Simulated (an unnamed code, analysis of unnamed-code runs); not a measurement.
# SrAl2S4 (Cccm):V_S (site 1), thermodynamic levels from a 56-atom cell

Wanted: the transition levels of a vacancy in SrAl2S4 (Cccm), from a cell of 56 host atoms with 1 S taken out.

Method: place-levels on PBEsol runs: charge-transition levels and formation energies with image-charge correction and potential alignment at the atomic sites, in the unnamed code.

**1. The structure**

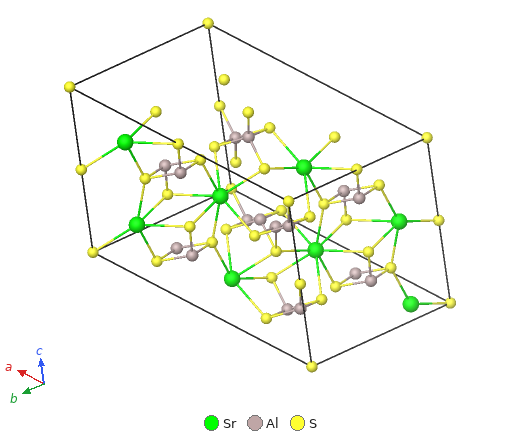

The starting structure, seen from a free direction (strontium green, aluminium light grey, sulfur yellow). Bonds to atoms that aren't drawn are left out. Some periodic images of atoms are drawn too.

The cell holds 55 atoms: 8 Sr, 16 Al and 31 S. Its edges and angles: a = 14.695 Å, b = 11.978 Å, c = 11.937 Å, α = 75.8°, β = 52.2°, γ = 52.0°. It derives from SrAl2S4 (space group Cccm). Nearest the centre at fractional (0.324, 0.676, 0.591): Al13 at 2.25 Å, Al10 at 2.29 Å, Sr6 at 3.07 Å, Sr2 at 3.07 Å, S29 at 3.27 Å, S28 at 3.42 Å, S30 at 3.63 Å, Al12 at 3.71 Å.

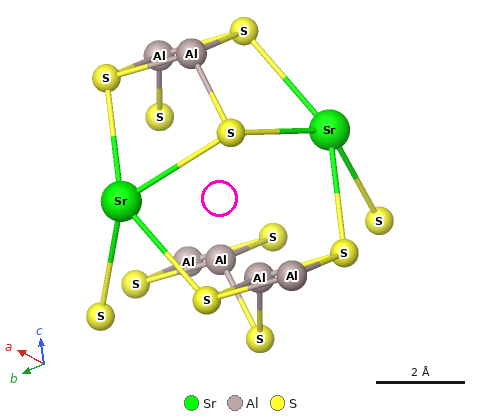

The atoms within 5 Å of the centre. A ring marks the centre wherever it is empty.

Known beforehand: the electronic dielectric constant, (5.15, 4.65, 4.64), and the static one, (9.32, 8.46, 7.92), from a response run on this crystal (DFPT, PBEsol) at that run's own cell.

The cell's shortest repeat is 11.8 Å.

**2. What was run first**

A transition level is the Fermi level at which two charge states cost the same, so each charge needs its own total energy, at its own relaxed structure.

Each atom starts 0.05 Å or so off its site in a random direction: a symmetric start keeps its symmetry, and would miss off-centre moves and Jahn–Teller distortions. Forces are taken at the zone centre alone. The cell holds 1 electron fewer than the neutral one, with a uniform background that keeps it neutral on the whole. The electron count is odd, so at least one spin is unpaired; this run locks the moment at 1 μB.

The sampling was tested on the host first: at the k-points planned (1x1x1 Gamma-centred) its energy lies 0.005 eV an atom from the dense-mesh value, under the bound of 0.02 eV set for this test; that bounds the host's error, not the defect's.

One of the inputs; charge, spin and start change from state to state.

The input, qp1_M1.relax_smeared/input.yaml:

```yaml
crystal:
  lattice:
    - [0.0, 10.36681709, 10.41477452]
    - [5.91708563, 0.0, 10.41477452]
    - [5.91708563, 10.36681709, 0.0]
  atoms:
    - { symbol: Sr, position: [0.375, 0.875, 0.125] }
    - { symbol: Sr, position: [0.375, 0.875, 0.625] }
    - { symbol: Sr, position: [0.875, 0.375, 0.125] }
[... 3 atom lines left out ...]
    - { symbol: Sr, position: [0.625, 0.125, 0.375] }
[... 3 atom lines left out ...]
    - { symbol: Al, position: [0.61860939, 0.38139061, 0.11981368] }
    - { symbol: Al, position: [0.61860939, 0.38139061, 0.61981368] }
    - { symbol: Al, position: [0.38139061, 0.61860939, 0.38018632] }
    - { symbol: Al, position: [0.38139061, 0.61860939, 0.88018632] }
    - { symbol: Al, position: [0.88139061, 0.11860939, 0.38018632] }
[... 1 atom line left out ...]
    - { symbol: Al, position: [0.36981368, 0.13018632, 0.36860939] }
[... 11 atom lines left out ...]
    - { symbol: S, position: [0.17636385, 0.82363615, 0.40893283] }
    - { symbol: S, position: [0.17636385, 0.82363615, 0.90893283] }
    - { symbol: S, position: [0.67636385, 0.32363615, 0.40893283] }
[... 9 atom lines left out ...]
    - { symbol: S, position: [0.41743096, 0.91743096, 0.33256904] }
[... 4 atom lines left out ...]
    - { symbol: S, position: [0.08256904, 0.08256904, 0.66743096] }
    - { symbol: S, position: [0.58256904, 0.58256904, 0.16743096] }
    - { symbol: S, position: [0.58256904, 0.58256904, 0.66743096] }
[... 1 atom line left out ...]
    - { symbol: S, position: [0.08256904, 0.58256904, 0.66743096] }
[... 2 atom lines left out ...]
    - { symbol: S, position: [0.41743096, 0.41743096, 0.33256904] }
    - { symbol: S, position: [0.41743096, 0.41743096, 0.83256904] }
[... 1 atom line left out ...]
    - { symbol: S, position: [0.91743096, 0.91743096, 0.83256904] }
  supercell: [1, 1, 1]
  defects: [{ vacancy: 25 }]
total_charge: 1
basis:
  ecutwfc: 420
  xc_grid: 2
hamiltonian:
  xc: pbesol
kpoints:
  mp_grid: { grid: [1, 1, 1] }
magnetization:
  spin_polarized: true
  initial_magnetization: 1
  spin_locking: { lock_magnetization: hard }
scf:
  occupations: { method: fermi_dirac, width: 0.01 }
  max_iter: 60
output:
  forces: true
  charged_corrections: { epsilon: [5.15, 4.65, 4.64], static_epsilon: [9.32, 8.46, 7.92] }
relax:
  f_tol: 0.01
  max_steps: 80
  random_displacement: { amplitude: 0.05, seed: 2541 }
checkpoint:
  write: "../qp1_M1.relax_smeared.run"
  compress: false
  write_wavefunctions: true
  write_every: 100000
```

Run with:

```console
$ dft run input.yaml --threads 4 --pin off --max-ram 7536MiB --backend cpu --events-out ev --progress --plain --runs-dir out
```

The run of this state that the levels use, under PBEsol:

The input, qp1_M1.point/input.yaml:

```yaml
crystal:
  checkpoint: "../qp1_M1.relax_smeared.run"
  host: checkpoint
total_charge: 1
basis:
  ecutwfc: 420
  xc_grid: 2
hamiltonian:
  xc: pbesol
kpoints:
  mp_grid: { grid: [1, 1, 1] }
magnetization:
  spin_polarized: true
  initial_magnetization: 1
  spin_locking: { lock_magnetization: hard }
scf:
  occupations: { method: fermi_dirac, width: 0.01 }
  max_iter: 60
output:
  forces: true
  eigenvalues: true
  charged_corrections:
    epsilon: [5.15, 4.65, 4.64]
    static_epsilon: [9.32, 8.46, 7.92]
    defect_position: [0.323636, 0.676364, 0.591067]
  eigenstates: { localisation: true }
  populations: true
  efg: {}
checkpoint:
  read: "../qp1_M1.relax_smeared.run"
  write: "../qp1_M1.point.run"
  compress: false
  write_wavefunctions: false
  write_every: 100000
```

Relaxations under PBEsol at the zone centre alone; times on 4 threads of Arm Neoverse V2, shared host:

| charge | moment (μB) | occupations | outcome | steps | largest displacement against the far atoms (Å) | time |
| --- | --- | --- | --- | --- | --- | --- |
| 0 | 0 | fermi-dirac | converged | 7 | 0.26 | 38 s |
| +1 | 1 | fermi-dirac | converged | 14 | 1.16 | 2.2 min |
| +2 | 0 | fermi-dirac | converged | 12 | 1.20 | 56 s |

Single points under PBEsol at the zone centre alone; times on 4 threads of Arm Neoverse V2, shared host:

| charge | moment (μB) | occupations | outcome | time |
| --- | --- | --- | --- | --- |
| 0 | 0 | fermi-dirac | converged | 5.4 s |
| +1 | 1 | fermi-dirac | converged | 14 s |
| +2 | 0 | fermi-dirac | converged | 5.3 s |

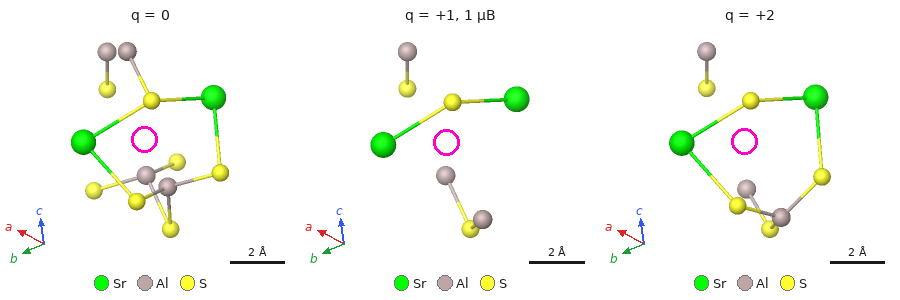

The structures near the centre after relaxation with PBEsol, by charge. A ring marks the centre wherever it is empty.

Distances (Å) from the ideal centre to the nearest atoms after relaxation with PBEsol:

| charge | moment (μB) | 1. | 2. | 3. | 4. | 5. | 6. |
| --- | --- | --- | --- | --- | --- | --- | --- |
| 0 | 0 | Al 2.02 | Al 2.18 | Sr 3.11 | Sr 3.12 | S 3.18 | S 3.54 |
| +1 | 1 | Al 2.03 | Sr 3.13 | Sr 3.14 | S 3.14 | S 3.37 | Al 3.41 |
| +2 | 0 | Al 2.71 | S 3.17 | Sr 3.23 | Sr 3.24 | Al 3.46 | S 3.47 |

**3. place-levels, PBEsol**

A charged cell interacts with its images and the background, and its potential has another zero than the host's. place-levels removes the first by a point-charge model, screened by the static dielectric constant since the ions have relaxed around the charge, and the second by comparing potentials at atoms far from the defect.

The host is a run of the defect-free crystal in the same cutoffs, grids and k-points, so that basis and sampling errors cancel in part in the differences. Its band edges come from a run of the primitive cell that searches the zone for them. The host is run in a cell of 28 atoms on a matching mesh. Chemical potentials are energies per atom of S (S12 rings, Pnnm, not the stable S8 form), run with the same functional and cutoff.

The input, levels.point.yaml:

```yaml
host:
  run: host.point.run
  levels_from: { run: edges.point.run }
states: [q0.point.run, qp1_M1.point.run, qp2.point.run]
geometry_from:
  q0.point.run: q0.relax_smeared.run
  qp1_M1.point.run: qp1_M1.relax_smeared.run
  qp2.point.run: qp2.relax_smeared.run
  host.point.run: host.relax.run
chemical_potentials:
  S:
    energy: -884.879081
    dataset: "<sha256 of the dataset>"
epsilon: [5.15, 4.65, 4.64]
static_epsilon: [9.32, 8.46, 7.92]
vertical:
  - { from: qp1_M1.point.run, to: qp1_M1.point_neutral.run }
  - { from: qp2.point.run, to: qp2.point_neutral.run }
```

Run with:

```console
$ dft place-levels levels.point.yaml -- --threads 4 --pin off --max-ram 7536MiB
```

Numbers of over 12 decimals in the logs are rounded to 6 here.

What it wrote:

```text
[... repeated set-up lines and file paths are left out, and long positions are rounded to six places ...]
(+2/+1) 1.165 eV above the valence edge, 2.636 eV under the conduction edge
(+1/0) 1.258 eV above the valence edge, 2.542 eV under the conduction edge
formation energy of charge +2: +1.019 eV with the Fermi level at the valence edge
formation energy of charge +1: +2.184 eV with the Fermi level at the valence edge
formation energy of charge 0: +3.442 eV with the Fermi level at the valence edge
vertical +1 to 0: no energy, since no alignment is typed
  the change from vertical[0].from (qp1_M1.point.run) to vertical[0].to (qp1_M1.point_neutral.run): by its potential at epsilon [5.15, 4.65, 4.64] it stands at 0.360 0.641 0.503, with an rms radius of about 1.9 Å (1.0 1.0 1.3 Å across the planes of the cell's [...]
vertical +2 to 0: no energy, since no alignment is typed
  the change from vertical[1].from (qp2.point.run) to vertical[1].to (qp2.point_neutral.run): by its potential at epsilon [5.15, 4.65, 4.64] it stands at 0.353 0.647 0.496, with an rms radius of about 2.6 Å (1.5 1.5 1.6 Å across the planes of the cell's [...]
  edges by pbesol of host.levels_from (edges.point.run), its mesh sampled to repeats of 31.24 Å (the valence edge +0.035 eV and the conduction edge -0.022 eV from those of the host's own run), gap 3.801 eV; the host is sampled to repeats of 11.83 Å
  the defect's cells are sampled to repeats of 11.83 Å, like sampling
  charge +2: -63852.4952 eV with its correction of +0.435 eV, at epsilon [9.32, 8.46, 7.92], aligned at sites: -0.2289 eV, mean over 18 atomic sites at or beyond 5.92 Å from the host's site at [0.3237, 0.6763, 0.5911] by the defect at [0.3236, 0.6764, [...]
  charge +1: -63846.8892 eV with its correction of +0.021 eV, at epsilon [9.32, 8.46, 7.92], aligned at sites: -0.2025 eV, mean over 18 atomic sites at or beyond 5.92 Å from the host's site at [0.3237, 0.6763, 0.5911] by the defect at [0.3236, 0.6764, [...]
  charge 0: +0.000 eV for its dipole among its images, +0.000 omitted
  of states[2] (qp2.point.run): it parts from the run at its places by a charge that spreads by about 1.6 Å along one vector (1.6 Å or more is wide), by its potential at epsilon [5.15, 4.65, 4.64], taken for that of held ions (one typed too small widens it), [...]
  of states[1] (qp1_M1.point.run): its only k-point is the zone centre, where a defect's energies can be off by tenths of an eV or more: see "From the zone centre to a mesh" in the quickstart; [...]
  of states[0] (q0.point.run): its only k-point is the zone centre, where a defect's energies can be off by tenths of an eV or more: see "From the zone centre to a mesh" in the quickstart
  of vertical[0].from (qp1_M1.point.run): its only k-point is the zone centre, where a defect's energies can be off by tenths of an eV or more: see "From the zone centre to a mesh" in the quickstart; [...]
  of vertical[0].to (qp1_M1.point_neutral.run): its only k-point is the zone centre, where a defect's energies can be off by tenths of an eV or more: see "From the zone centre to a mesh" in the quickstart; [...]
  of vertical[1].from (qp2.point.run): its only k-point is the zone centre, where a defect's energies can be off by tenths of an eV or more: see "From the zone centre to a mesh" in the quickstart; [...]
  vertical[1].to (qp2.point_neutral.run): levels filled in part (TS 0.006 eV): its energy is of no whole electron's
  of vertical[1].to (qp2.point_neutral.run): its only k-point is the zone centre, where a defect's energies can be off by tenths of an eV or more: see "From the zone centre to a mesh" in the quickstart; [...]
```

Run time: 0.25 s. Hardware: 4 threads of Arm Neoverse V2, shared host.

Levels between the charges placed, in eV above the valence top:

|  | gap (eV) | (+2/+1) | (+1/0) |
| --- | --- | --- | --- |
| PBEsol | 3.80 | 1.16 | 1.26 |

Corrections by state:

| charge | moment (μB) | image terms and alignment (eV) | band filling (eV) | ε used | over the lowest of its charge, as the program ranks them, band filling apart (eV) |
| --- | --- | --- | --- | --- | --- |
| +2 | 0.0 | 0.435 | - | principal values (7.92, 8.46, 9.32) | 0.000 |
| +1 | 1.0 | 0.021 | - | principal values (7.92, 8.46, 9.32) | 0.000 |
| 0 | 0.0 | 0.000 | - | - | 0.000 |

The charged structures listed were also run neutral, and place-levels reads from each pair, by the potential or the spins, how wide the charge is by which they differ; that can be the carrier of either run.

| charge | rms radius (Å) | spread where it is widest against the cell (Å) | wide from (Å) | reading |
| --- | --- | --- | --- | --- |
| +2 | 2.6 | 1.60 | 1.60 | narrow |
| +1 | 1.9 | 1.27 | 1.60 | narrow |

The neutral runs of these pairs need not share the spin of the lowest neutral state, and very wide values only mean spread over the cell.

From the program's caveats on the states, each cut to its opening words:

- charge +2: it parts from the run at its places by a charge that spreads by about 1.6 Å along one vector (1.6 Å or more is wide), by its potential at epsilon [5.15, 4.65, [...]
- charge +2, +1 (1 μB), 0: its only k-point is the zone centre, where a defect's energies can be off by tenths of an eV or more
- charge +2: its alignment with the host at atomic sites is doubtful: the mean over the far sites moves by -0.1302 eV from their farther parts to their nearer, more than [...]
- charge +2: the far atoms show a dipole or second moment of the defect's charge, for which the correction takes or leaves out 0.482 eV: further moments aren't read, and [...]
- charge +2: its displacements don't fall off away from the defect: farther atoms stand 0.048 Å off the host's places
- charge +1 (1 μB): its alignment with the host at atomic sites is doubtful: the mean over the far sites moves by -0.0973 eV from their farther parts to their nearer, more than [...]
- charge +1 (1 μB): the far atoms show a dipole or second moment of the defect's charge, for which the correction takes or leaves out 0.539 eV: further moments aren't read, and [...]
- charge +1 (1 μB): its displacements don't fall off away from the defect: farther atoms stand 0.061 Å off the host's places
- charge +1 (1 μB): flagged: stability check not made

Chemical potentials of the elements' reference phases, run alike. Formation energy by charge state (elemental references; gap 3.80 eV):

| charge | at valence top (eV) | at conduction bottom (eV) | correction included (eV) |
| --- | --- | --- | --- |
| +2 | 1.02 | 8.62 | 0.44 |
| +1 | 2.18 | 5.98 | 0.02 |
| 0 | 3.44 | 3.44 | 0.00 |

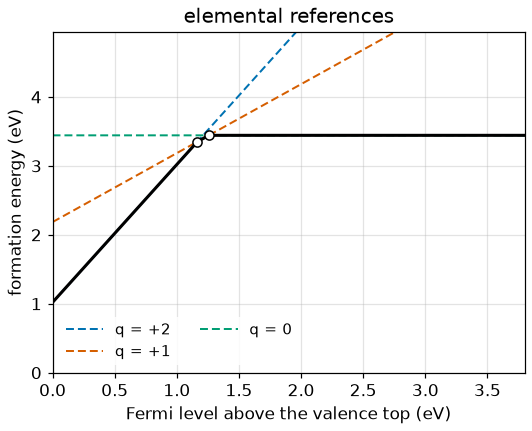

Formation energy against Fermi level; the thick line follows the lowest charge state and circles mark the transition levels.

**4. Outcome**

```yaml
gap_of_the_host: 3.80 eV (PBEsol)
level_plus_2_plus_1: 1.16 eV above the valence top
level_plus_1_over_0: 1.26 eV above the valence top
lowest_of_the_charges_placed_just_above_the_valence_top_0p02_ev: +2
lowest_of_the_charges_placed_just_below_the_conduction_bottom_0p02_ev: 0
lowest_formation_energy_at_mid_gap_of_the_charges_run_elemental_references: 3.44 eV
```

**Reading.** Of the charges placed (0, +1 and +2), the lowest changes at 1.16 eV (+2/+1) and 1.26 eV (+1/0) above the valence top, in a gap of 3.80 eV. Charges above +2 and below 0 were not placed, so these runs say nothing of levels that involve them. States placed: +2 at 0 μB; +1 at 1 μB; 0 at 0 μB. Other spin states or structures, where not listed, weren't placed. The program doubts the alignment of potentials for at least one state, a sign that the cell is small. What this leaves open: sampling at the zone centre alone can move energies of charged and open-shell states by tenths of an eV or more in cells of this size; PBEsol makes the gap too small and tends to spread out bound carriers.

[Logs are printed without paths, hosts, clocks, repeated set-up lines and the standing remarks that a program may print on its own settings, such as how far it seeks lower states.]

[Hosts, paths, dates, database ids (printed as entryN), source tags and the programs' standing remarks are cut or masked in the printed files.]

[Where a table of states has a column of steps, it counts the stored structures, which are thinned; the runs took as many ionic steps or more.]

[A defect's name tells the site on which it was built; relaxed atoms can leave that site.]

[For some hosts the program warned that the k-mesh of the response run may be too coarse for force constants and the static dielectric constant; such warnings are not shown here.]
